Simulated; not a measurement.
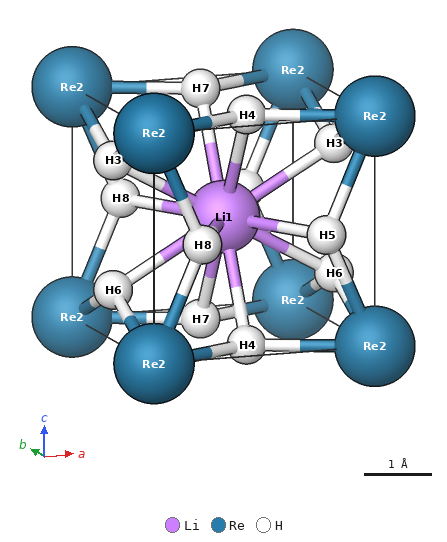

Figure 1. The structure (ball-and-stick view of the cell of the calculation, seen slightly off an axis; atoms are numbered from 1 in the order of the input).

**LiReH$_{6}$: single-point calculation**

System: LiReH$_{6}$ (8 atoms in the cell).
Method: DFT, PBE, paw_fr, spin-orbit coupling.

The structure was made by a generator, so it may or may not be a known phase. Figures and captions count atoms from 1; the log counts them from 0 in places.

### Input
```yaml
crystal:
  lattice:
    - [3.5323706365, 0.0, 0.0]
    - [0.0, 3.5323706365, 0.0]
    - [0.0, 0.0, 3.5323706365]
  atoms:
    - { symbol: Li, position: [0.5, 0.5, 0.5] }
    - { symbol: Re, position: [0.0, 0.0, 0.0] }
    - { symbol: H, position: [0.0, 0.5, 0.7810738733] }
    - { symbol: H, position: [0.5, 0.2189261267, 0.0] }
    - { symbol: H, position: [0.7810738733, 0.0, 0.5] }
    - { symbol: H, position: [0.0, 0.5, 0.2189261267] }
    - { symbol: H, position: [0.5, 0.7810738733, 0.0] }
    - { symbol: H, position: [0.2189261267, 0.0, 0.5] }
basis:
  ecutwfc: 420
  ecutrho_ratio: 9
kpoints:
  mp_grid: { grid: [10, 10, 10] }
hamiltonian:
  xc: pbe
  pseudopotentials: { kind: paw_fr }
scf:
  occupations: { method: gaussian, width: 0.1 }
output:
  forces: true
  eigenvalues: true
  stress: true
magnetization:
  noncollinear: true
  spin_orbit: true
```

Run on 1 thread of Arm Neoverse N1, 24 GiB of memory available, shared host.

Launched with:
```bash
dft run input.yaml --threads 1 --pin off --max-ram 2048MiB --backend cpu --events-out ev --progress --plain --runs-dir out
```

### Output
```
Engine: dft, aarch64-unknown-linux-gnu
Pseudopotentials: kind: paw_fr
Pseudopotential: Li, paw_fr, valence charge 3, recommended cutoff 420 eV (normal), Li.paw#standard-fr
Pseudopotential: Re, paw_fr, valence charge 15, recommended cutoff 420 eV (normal), Re.paw#standard-fr
Pseudopotential: H, paw_fr, valence charge 1, recommended cutoff 420 eV (normal), H.paw#standard-fr
Functional definition: PBE
  parameter kappa = 0.804
  parameter beta = 0.06672455060314922
  exchange = pbe_x(kappa = kappa, mu = beta*pi^2/3)
  correlation = pbe_c(beta = beta)
non-collinear run that drives no moment, with spin-orbit: no starting moment large enough to seed its density (crystal.atoms[].spin), no starting occupations that ask for one, no magnetisation constraint and no magnetic field, so the semilocal B_xc is pinned to zero
Crystal: 8 atoms, lattice volume = 44.076 Å³
Basis set: ecut = 420 eV, 847 PW (Γ), exchange–correlation on 72×72×72 points (8 copies of the dense FFT grid, shifted against one another)
Bands: 40, of which v1, the nominal top of the filled ones, is band 24 counted from 1 (23 counted from 0)
Symmetry: 24 space group operations + 24 with time reversal
Magnetic group: BNS 200.15 (UNI 1517), of the structure as read, at distance tolerance 3.5e-5 Å
k-points: 76 of 1000
Projection manifold: j_resolved (fully-relativistic pseudo-atomic orbitals)
Non-local potential: Li, projectors of the file, l = 0: 3, l = 1: 4, l = 2: 2
Non-local potential: Re, projectors of the file, l = 0: 3, l = 1: 4, l = 2: 4, l = 3: 2
Non-local potential: H, projectors of the file, l = 0: 2, l = 1: 2
PAW form: soft (Blöchl's): semilocal exchange-correlation on the pseudo side does not see the compensation charge
PAW one-centre angular grid: Li, 110 points (default); XC on 64 Gauss nodes
PAW one-centre angular grid: Re, 590 points (default); XC on 64 Gauss nodes
PAW one-centre angular grid: H, 110 points (default); XC on 64 Gauss nodes
Initial density: superposition of atomic densities (chi_scale 0.1, normalization cell, long waves kept (reshape's long-wave potential 0.01 eV rms))
Initial wavefunctions: pseudopotential atomic-orbital guess
Functional: x = pbe(κ = 0.804, μ = 0.2195149727645171), c = pbe(β = 0.06672455060314922)
SCF iter   1: F=—  HF=-11193.050268 eV  |F-HF|=—  |Δ(HF+E_count)|=         —  Δρ=8.89e-2  dr2=3.83e0  dr2_m=0.00e0 (ungated)  ethr=3.10e-3  |M|=0.00e0 ∫|m|=0.00e0 μB  |m|>n=0.0e0 m-floor=0.0e0 τ_xc=0.0e0  β_m=0.30  ⟨swp⟩=6.0  Hψ=6820  notcnv=0  defer=146
preconditioner: auto → none  [metal: Δε(μ)=0.024 eV  Ē_g=11.110 eV  σ=0.100 eV  W_gap=0.13  n_scr=6 (ndim 8)  ℏωp=20.9 eV  f_vac=0.000  D(μ)=2.51/eV (n_scr^D=26)  sad-step TF]
SCF iter   2: F=—  HF=-11192.433706 eV  |F-HF|=—  |Δ(HF+E_count)|=   6.17e-1  Δρ=4.90e-2  dr2=9.94e-1  dr2_m=0.00e0 (ungated)  ethr=3.10e-3  |M|=0.00e0 ∫|m|=0.00e0 μB  |m|>n=0.0e0 m-floor=0.0e0 τ_xc=0.0e0  β_m=0.46  ⟨swp⟩=2.3  Hψ=2262  notcnv=0  defer=628
SCF iter   3: F=—  HF=-11192.229450 eV  |F-HF|=—  |Δ(HF+E_count)|=   2.04e-1  Δρ=9.02e-3  dr2=2.15e-2  dr2_m=0.00e0 (ungated)  ethr=3.10e-3  |M|=0.00e0 ∫|m|=0.00e0 μB  |m|>n=0.0e0 m-floor=0.0e0 τ_xc=0.0e0  β_m=0.57  ⟨swp⟩=2.3  Hψ=1835  notcnv=0  defer=628
SCF iter   4: F=—  HF=-11192.227777 eV  |F-HF|=—  |Δ(HF+E_count)|=   1.67e-3  Δρ=1.66e-3  dr2=1.50e-3  dr2_m=0.00e0 (ungated)  ethr=8.97e-5  |M|=0.00e0 ∫|m|=0.00e0 μB  |m|>n=0.0e0 m-floor=0.0e0 τ_xc=0.0e0  β_m=0.77  ⟨swp⟩=1.7  Hψ=2011  notcnv=0  defer=664
SCF iter   5: F=—  HF=-11192.228021 eV  |F-HF|=—  |Δ(HF+E_count)|=   2.44e-4  Δρ=1.26e-3  dr2=1.12e-3  dr2_m=0.00e0 (ungated)  ethr=6.26e-6  |M|=0.00e0 ∫|m|=0.00e0 μB  |m|>n=0.0e0 m-floor=0.0e0 τ_xc=0.0e0  β_m=0.66  ⟨swp⟩=2.0  Hψ=1727  notcnv=0  defer=664
SCF iter   6: F=—  HF=-11192.227847 eV  |F-HF|=—  |Δ(HF+E_count)|=   1.75e-4  Δρ=4.82e-4  dr2=1.61e-4  dr2_m=0.00e0 (ungated)  ethr=4.65e-6  |M|=0.00e0 ∫|m|=0.00e0 μB  |m|>n=0.0e0 m-floor=0.0e0 τ_xc=0.0e0  β_m=0.83  ⟨swp⟩=1.2  Hψ=1205  notcnv=0  defer=664
SCF iter   7: F=—  HF=-11192.227819 eV  |F-HF|=—  |Δ(HF+E_count)|=   2.73e-5  Δρ=9.90e-5  dr2=6.43e-6  dr2_m=0.00e0 (ungated)  ethr=6.72e-7  |M|=0.00e0 ∫|m|=0.00e0 μB  |m|>n=0.0e0 m-floor=0.0e0 τ_xc=0.0e0  β_m=0.74  ⟨swp⟩=1.9  Hψ=1377  notcnv=0  defer=664
SCF iter   8: F=—  HF=-11192.227818 eV  |F-HF|=—  |Δ(HF+E_count)|=   1.50e-6  Δρ=1.26e-5  dr2=8.72e-8  dr2_m=0.00e0 (ungated)  ethr=4.17e-10  |M|=0.00e0 ∫|m|=0.00e0 μB  |m|>n=0.0e0 m-floor=0.0e0 τ_xc=0.0e0  β_m=0.87  ⟨swp⟩=8.4  Hψ=7837  notcnv=0
SCF iter   9: F=-11192.227818 eV  HF=-11192.227818 eV  |F-HF|=3.54e-9  |Δ(HF+E_count)|=   1.12e-8  Δρ=2.44e-6  dr2=3.93e-9  dr2_m=0.00e0 (ungated)  ethr=3.63e-10  |M|=0.00e0 ∫|m|=0.00e0 μB  |m|>n=0.0e0 m-floor=0.0e0 τ_xc=0.0e0  ⟨swp⟩=2.0  Hψ=3972  notcnv=0
SCF 1 converged in 9 iterations: F = -11192.227818 eV  dr2 = 3.93e-9
  greatest PAW one-centre occupation: 1.000 electrons in one spin orbital (limit 2), on the Li atom at site 0 (counted from 0), in its partial waves of l = 0
SCF converged after 9 iterations
Magnetization: |M| = 0.0000 μB,  M = (+0.0000, +0.0000, +0.0000) μB
Absolute magnetization: 0.0000 μB (∫|m|)
  site 0: m = (+0.0000, +0.0000, +0.0000) μB, |m| = 0.0000 μB  (R = 0.84 Å)
  site 1: m = (+0.0000, +0.0000, +0.0000) μB, |m| = 0.0000 μB  (R = 0.80 Å)
  site 2: m = (+0.0000, +0.0000, +0.0000) μB, |m| = 0.0000 μB  (R = 0.64 Å)
  site 3: m = (+0.0000, +0.0000, +0.0000) μB, |m| = 0.0000 μB  (R = 0.64 Å)
  site 4: m = (+0.0000, +0.0000, +0.0000) μB, |m| = 0.0000 μB  (R = 0.64 Å)
  site 5: m = (+0.0000, +0.0000, +0.0000) μB, |m| = 0.0000 μB  (R = 0.64 Å)
  site 6: m = (+0.0000, +0.0000, +0.0000) μB, |m| = 0.0000 μB  (R = 0.64 Å)
  site 7: m = (+0.0000, +0.0000, +0.0000) μB, |m| = 0.0000 μB  (R = 0.64 Å)
Free energy (F): -11192.227818 eV
Harris-Foulkes:  -11192.227818 eV  (|F-HF|=3.54e-9)
Internal energy: -11192.217448 eV  (E = F + TS)
E sigma→0 (E₀):  -11192.222633 eV
Entropy (-TS):   -0.010370 eV (-1.296 meV/atom)
Fermi energy:    10.694309 eV
--- Per-component energies (eV) ---
  E_band       = -330.385659
  E_kinetic    = 645.240470
  E_local      = -1510.646738  (includes V_loc(G=0)·N_el)
  E_nonlocal   = 19.572913
  E_hartree    = 530.553558
  E_xc         = -467.910028
  E_vxc        = -388.170415  (∫ρ·V_xc dr)
  E_paw        = -8705.798200  (= ΣΔE_a)
  E_vpaw       = -157.486281  (= ΣTr[D̂ρ^β])
  E_aug_tail   = -0.000014  (compensation charges beyond the density's cutoff)
  E_ewald      = -1703.229409
  E_smearing   = -0.010370  (= −TS)
  E_closure    = -0.000000  (closes the sum)
  Σ components = -11192.227818   (vs F -11192.227818, Δ=0.00e0)
--- Forces (eV/Å), atoms counted from 1 ---
  atom   1  Li     0.00000000    -0.00000000    -0.00000000
  atom   2  Re    -0.00000000     0.00000000     0.00000000
  atom   3  H     -0.00000000     0.00000000    -0.01399218
  atom   4  H      0.00000000     0.01399218     0.00000000
  atom   5  H     -0.01399218    -0.00000000     0.00000000
  atom   6  H      0.00000000     0.00000000     0.01399218
  atom   7  H      0.00000000    -0.01399218     0.00000000
  atom   8  H      0.01399218     0.00000000     0.00000000
  max |Σ_I F_I| component: 3.47e-18 eV/Å
--- Stress (GPa, compression-positive) ---
        0.131655       0.000000       0.000000
        0.000000       0.131655       0.000000
        0.000000       0.000000       0.131655
  P = ⅓ Tr σ = 0.1317 GPa (1.317 kbar)
--- Band table (eV; the first three rows and the last of 76) ---
  k-point 0: bands = ["-69.6286", "-69.6286", "-39.6166", "-39.6166", "-35.7219", "-35.7219", "-28.7141", "-28.7141", "-28.7141", "-28.7141", "-2.0249", "-2.0249", "2.8809", "2.8809", "2.8809", "2.8809", "9.4142", "9.4142", "9.4918", "9.4918", "9.4918", "9.4918", "9.9118", "9.9118", "9.9118", "9.9118", "10.0585", "10.0585", "15.9546", "15.9546", "15.9546", "15.9546", "18.0283", "18.0283", "18.2088", "18.2088", "18.2088", "18.2088", "19.1665", "19.1665"]
  k-point 1: bands = ["-69.6284", "-69.6284", "-39.6174", "-39.6174", "-35.7218", "-35.7218", "-28.7199", "-28.7199", "-28.7135", "-28.7135", "-1.9048", "-1.9048", "2.8617", "2.8617", "2.9392", "2.9392", "8.4623", "8.4623", "9.2539", "9.2539", "9.5379", "9.5379", "9.7605", "9.7605", "10.0609", "10.0609", "11.1285", "11.1285", "15.0579", "15.0579", "16.1564", "16.1564", "18.2201", "18.2201", "18.3416", "18.3416", "18.8182", "18.8182", "19.5074", "19.5074"]
  k-point 2: bands = ["-69.6281", "-69.6281", "-39.6195", "-39.6195", "-35.7214", "-35.7214", "-28.7349", "-28.7349", "-28.7116", "-28.7116", "-1.5649", "-1.5649", "2.7727", "2.7727", "3.0952", "3.0952", "7.5263", "7.5263", "8.8563", "8.8563", "9.1785", "9.1785", "9.7574", "9.7574", "10.3401", "10.3401", "12.5766", "12.5766", "13.6279", "13.6279", "16.4874", "16.4874", "18.5457", "18.5457", "18.6558", "18.6558", "19.2408", "19.2408", "20.2992", "20.2992"]
  k-point 75: bands = ["-69.6246", "-69.6246", "-39.6413", "-39.6413", "-35.7169", "-35.7169", "-28.7905", "-28.7905", "-28.7905", "-28.7905", "3.7281", "3.7281", "3.7281", "3.7281", "3.8715", "3.8715", "4.6311", "4.6311", "5.4806", "5.4806", "5.4806", "5.4806", "10.3685", "10.3685", "10.3685", "10.3685", "11.9908", "11.9908", "14.7952", "14.7952", "14.7952", "14.7952", "14.9580", "14.9580", "15.2997", "15.2997", "24.2866", "24.2866", "24.2866", "24.2866"]
```

### Summary

```json
{"quantity": "outcome", "value": "converged"}
{"quantity": "space group (tolerance 0.01 Å)", "value": "Pm-3 (200)"}
{"quantity": "electrons treated", "value": "24"}
{"quantity": "free energy", "value": "−11192.2278 eV"}
{"quantity": "Fermi energy", "value": "10.694 eV"}
{"quantity": "gap on the k-point mesh", "value": "none (metallic)"}
{"quantity": "net moment of the cell", "value": "0.00 μB"}
{"quantity": "integrated absolute moment", "value": "0.00 μB"}
{"quantity": "pressure", "value": "0.13 GPa"}
{"quantity": "largest force (length of the vector)", "value": "0.014 eV/Å"}
{"quantity": "wall time", "value": "34 s"}
{"quantity": "peak memory", "value": "0.56 GiB"}
```

### Remarks

Settings chosen away from the usual ones: basis.ecutrho_ratio set to 9; hamiltonian.pseudopotentials set to {"kind": "paw_fr"}; magnetization set to {"noncollinear": true, "spin_orbit": true}. These settings are looser than, or depart from, a standard set-up, so the numbers are not reference values for this system.
